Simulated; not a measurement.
# Heat capacity of Li₂O from its phonons

Li₂O (space group Fm3̄m, No. 225), a = 4.571 Å. The phonons behind the curve were computed with r²SCAN by density-functional perturbation theory on 4 × 4 × 4 wavevectors (a plane-wave cutoff of 500 eV and 8 × 8 × 8 k-points), at the computed lattice constants.

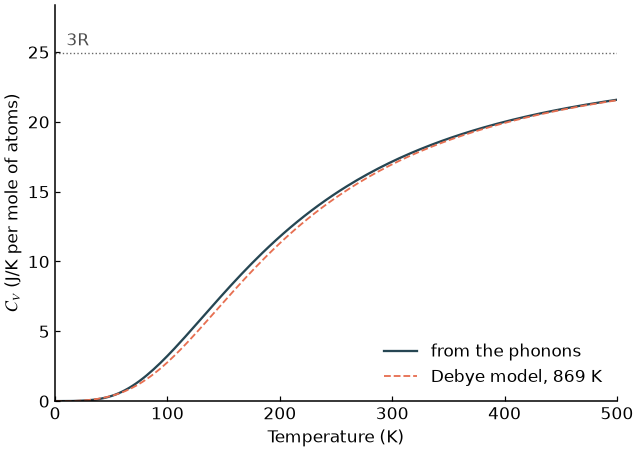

At 300 K the heat capacity is 17.2 J/K per mole of atoms, 69 % of the classical 3R = 24.9. It passes half of the classical value at 210 K. The highest phonon frequency is 746 cm⁻¹, which corresponds to 1073 K: far below that temperature the stiffest modes are hardly excited. The dashed line is a Debye model with 869 K, taken from the second moment of the spectrum. It departs most near 141 K, where it is 0.6 J/K lower than the sum over the computed modes. The calculation is harmonic and at constant volume, so a measured heat capacity at constant pressure lies somewhat higher at high temperature.

Cost of the run (DFPT phonons, r2SCAN, Li2O, 3 atoms, k-mesh 8×8×8, cutoff 500 eV, q-mesh 4×4×4): 2.6 min of wall time on 4 threads of Arm Neoverse V1, shared host.
